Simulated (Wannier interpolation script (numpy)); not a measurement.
# Spin Hall conductivity of Pt

Pt, cubic, space group Im3̄m (No. 229), a = 3.168 Å. PBE with spin–orbit coupling in the unnamed code, Wannier interpolation from 6 × 6 × 6 to 138 × 138 × 138 k-points, with Fermi occupations at 100 K. σ^z_xy is the flow along x of spin along z, driven by a field along y. Values are in (ħ/e) S/cm and double in the other common unit, ħ/2e. In this cubic crystal one number holds for every such set of perpendicular axes, up to the sign.

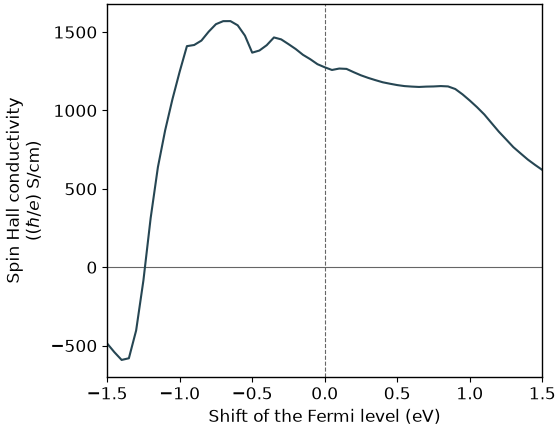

The spin Hall conductivity of the neutral crystal, at zero shift, is 1280 (ħ/e) S/cm. Moving the Fermi level by 0.1 eV either way leaves it at 1260 to 1330 (ħ/e) S/cm. The sign changes at about −1.25 eV. The curve lies farthest from zero at −0.65 eV, with 1570 (ħ/e) S/cm. Quantum ESPRESSO, with its own potentials, gives 1260 (ħ/e) S/cm for the same cell. Small kinks in the curve can come from the finite mesh. Across the transition series the intrinsic value tends to be negative up to about half filling of the d shell and positive beyond. Pt, with 10 valence electrons, follows that rule. Shifting the Fermi level leaves the bands as they are, which real doping does only roughly. This is the intrinsic part alone; skew scattering and side jump are left out. This is not the usual form of Pt, which has the space group Fm3̄m.

Unless a measurement is named, the values are calculated.

The run (Wannier interpolation script, sums over meshes up to 138×138×138, PBE, spin-orbit, Pt, 1 atom, k-mesh 6×6×6, cutoff 420 eV) took 59 s on 2 threads of Arm Neoverse V2, shared host. The earlier runs whose files it reads are not counted.
